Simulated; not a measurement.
**GaP: 5 runs along one coordinate**

System: GaP (I-4m2, 4 atoms in the cell).
Method: DFT LDA, scalar-relativistic, plane waves, PAW, no spin polarisation.

The 5 runs differ only in the geometry, by a strain of the cell at fixed fractional positions. Against run 3, the strain is εxx = −0.48 η, εyy = η and εzz = −0.48 η. The structure derives from an entry of the Crystallography Open Database.

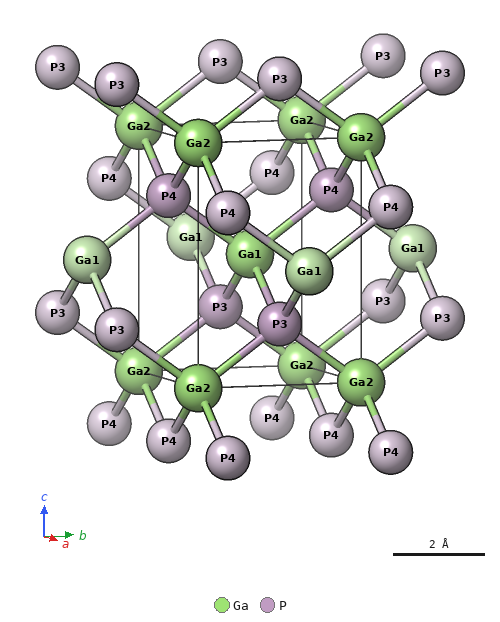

Figure 1. The structure of run 3 (ball-and-stick view of the cell of the calculation, seen slightly off an axis; neighbours outside the cell are drawn fainter; atoms are numbered from 1 in the order of the input).

### Input of run 3
```yaml
crystal:
  lattice:
    - [0.0, -2.6328414625, -2.7270544339]
    - [0.0, 2.6328414625, -2.7270544339]
    - [5.4541088677, 0.0, 0.0]
  atoms:
    - { symbol: Ga, position: [0.5, 0.5, 0.5] }
    - { symbol: Ga, position: [0.0, 0.0, 0.0] }
    - { symbol: P, position: [1.0, 0.5, 0.25] }
    - { symbol: P, position: [0.5, 0.0, 0.75] }
basis:
  ecutwfc: 420
kpoints:
  mp_grid: { grid: [8, 8, 6] }
hamiltonian:
  xc: lda
scf:
  occupations: { method: gaussian, width: 0.05 }
output:
  forces: true
  stress: true
  eigenvalues: true
```

Command:
```bash
dft run input.yaml --threads 1 --pin off --max-ram 2048MiB --backend cpu --events-out ev --progress --plain --runs-dir out
```

Run 2 differs from it as follows:
```diff
-    - [0.0, -2.6328414625, -2.7270544339]
-    - [0.0, 2.6328414625, -2.7270544339]
-    - [5.4541088677, 0.0, 0.0]
+    - [0.0, -2.56976325, -2.7585935402]
+    - [0.0, 2.56976325, -2.7585935402]
+    - [5.5171870802, 0.0, 0.0]
```

### Results, with one run withheld

```tsv
run	strain parameter η (%)	free energy per atom, from the lowest run given (meV)	pressure (GPa)	gap on the mesh (eV)
1	−4.7814	28.10	0.04	0.44
2	−2.3958	?	?	?
3	0.0000	0.00	0.00	1.10
4	4.7712	0.15	0.01	1.21
5	7.1670	12.71	0.04	1.04
```

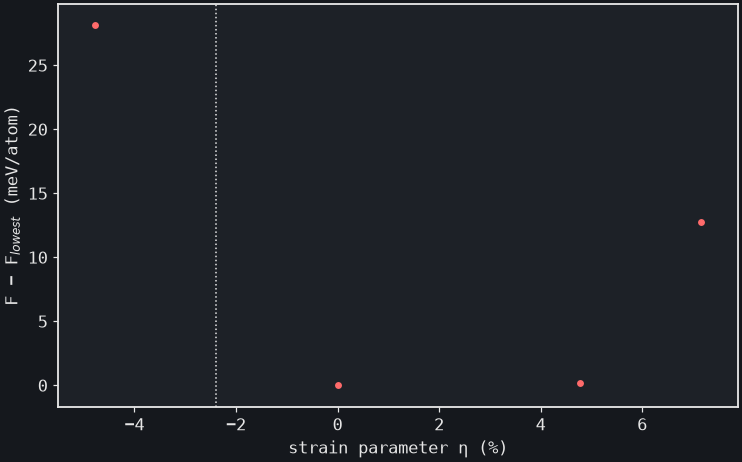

Figure 2. Free energy per atom of the runs given; the dotted line marks run 2.

What should run 2 give?

A quadratic polynomial in the coordinate, fitted to the 4 runs given, misses them by at most 0.56 meV per atom. With x = η − 1.7892, it reads F = −3.4339 − 0.54746 x + 0.64969 x² (meV per atom). At run 2 it gives 10.24 meV per atom, and the run itself gives 10.93. The fit has its minimum at η = 2.2105 %. So low a polynomial doesn't follow these energies more closely. The gap on the mesh lies between 0.44 eV (run 1) and 1.21 eV (run 4); run 2 has 0.76 eV. These are gaps of this functional on this mesh, which can miss the band edges; they aren't the measured gap.

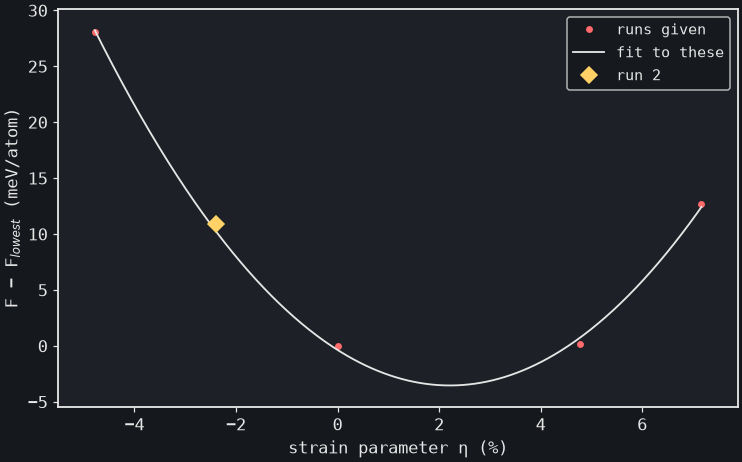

Figure 3. The fit and the withheld run.

### Output, shortened to warnings, some set-up lines, iterations and results (run 2)
```
Basis set: ecut = 420 eV, 1543 PW (Γ)
Symmetry: 8 space group operations
k-points: 84 of 384 (time reversal used)
Initial density: superposition of atomic densities (neutral atoms: chi_scale 0, normalization atom), corrected by the library's trained network
[...]
SCF iter   1: F=—  HF=-8867.487752 eV  |F-HF|=—  |Δ(HF+E_count)|=         —  Δρ=6.61e-3  dr2=3.08e-2  ethr=1.77e-3  ⟨swp⟩=6.3  Hψ=9474  notcnv=0
SCF iter   2: F=—  HF=-8867.477592 eV  |F-HF|=—  |Δ(HF+E_count)|=   1.02e-2  Δρ=3.33e-3  dr2=6.52e-3  ethr=8.55e-5  ⟨swp⟩=2.0  Hψ=3008  notcnv=0
SCF iter   3: F=—  HF=-8867.475912 eV  |F-HF|=—  |Δ(HF+E_count)|=   1.68e-3  Δρ=5.30e-4  dr2=2.17e-4  ethr=1.81e-5  ⟨swp⟩=2.4  Hψ=2868  notcnv=0
SCF iter   4: F=—  HF=-8867.475943 eV  |F-HF|=—  |Δ(HF+E_count)|=   3.08e-5  Δρ=3.19e-4  dr2=6.03e-5  ethr=6.02e-7  ⟨swp⟩=2.0  Hψ=3364  notcnv=0
SCF iter   5: F=—  HF=-8867.475875 eV  |F-HF|=—  |Δ(HF+E_count)|=   6.75e-5  Δρ=8.34e-5  dr2=6.27e-6  ethr=1.67e-7  ⟨swp⟩=2.0  Hψ=3364  notcnv=0
SCF iter   6: F=—  HF=-8867.475877 eV  |F-HF|=—  |Δ(HF+E_count)|=   1.38e-6  Δρ=1.86e-5  dr2=1.99e-7  ethr=1.74e-8  ⟨swp⟩=2.2  Hψ=2280  notcnv=0
SCF iter   7: F=-8867.475877 eV  HF=-8867.475877 eV  |F-HF|=2.08e-9  |Δ(HF+E_count)|=   4.00e-8  Δρ=2.47e-6  dr2=3.90e-9  ethr=2.78e-10  ⟨swp⟩=6.1  Hψ=8631  notcnv=0
SCF 1 converged in 7 iterations: F = -8867.475877 eV  dr2 = 3.90e-9
SCF converged after 7 iterations
Free energy (F): -8867.475877 eV
Harris-Foulkes:  -8867.475877 eV  (|F-HF|=2.08e-9)
Internal energy: -8867.475877 eV  (E = F + TS)
E sigma→0 (E₀):  -8867.475877 eV
Fermi energy:    7.906510 eV
--- Per-component energies (eV) ---
  E_band       = -115.996106
  E_kinetic    = 375.362509
  E_local      = -4362.651759  (includes V_loc(G=0)·N_el)
  E_nonlocal   = 924.100488
  E_hartree    = 2015.856878
  E_xc         = -261.295433
  E_vxc        = -240.661337  (∫ρ·V_xc dr)
  E_paw        = -4905.554701  (= ΣΔE_a)
  E_vpaw       = -843.860716  (= ΣTr[D̂ρ^β])
  E_aug_tail   = -0.000233  (compensation charges beyond the density's cutoff)
  E_ewald      = -2656.985288
  E_core_change = 3.691663  (= ΣΔE_core)
  E_smearing   = -0.000000  (= −TS)
  E_closure    = -0.000000  (closes the sum)
  Σ components = -8867.475877   (vs F -8867.475877, Δ=0.00e0)
--- Forces (eV/Å), atoms counted from 1 ---
  atom   1  Ga    -0.00000000     0.00000000     0.00000000
  atom   2  Ga    -0.00000000     0.00000000    -0.00000000
  atom   3  P      0.00000000     0.00000000    -0.00000000
  atom   4  P      0.00000000     0.00000000    -0.00000000
  max |Σ_I F_I| component: 2.78e-17 eV/Å
--- Stress (GPa, compression-positive) ---
       -1.616691       0.000000       0.000000
        0.000000       3.260439       0.000000
        0.000000       0.000000      -1.575562
  P = ⅓ Tr σ = 0.0227 GPa (0.227 kbar)
```

Run times: 5 timed runs behind this (LDA single point; inputs of 4 atoms) took 9.6 to 10 s of wall time each (median 9.9 s), on one thread of Intel Xeon Platinum 8375C (Ice Lake). The hosts were shared, and the program was a development build.
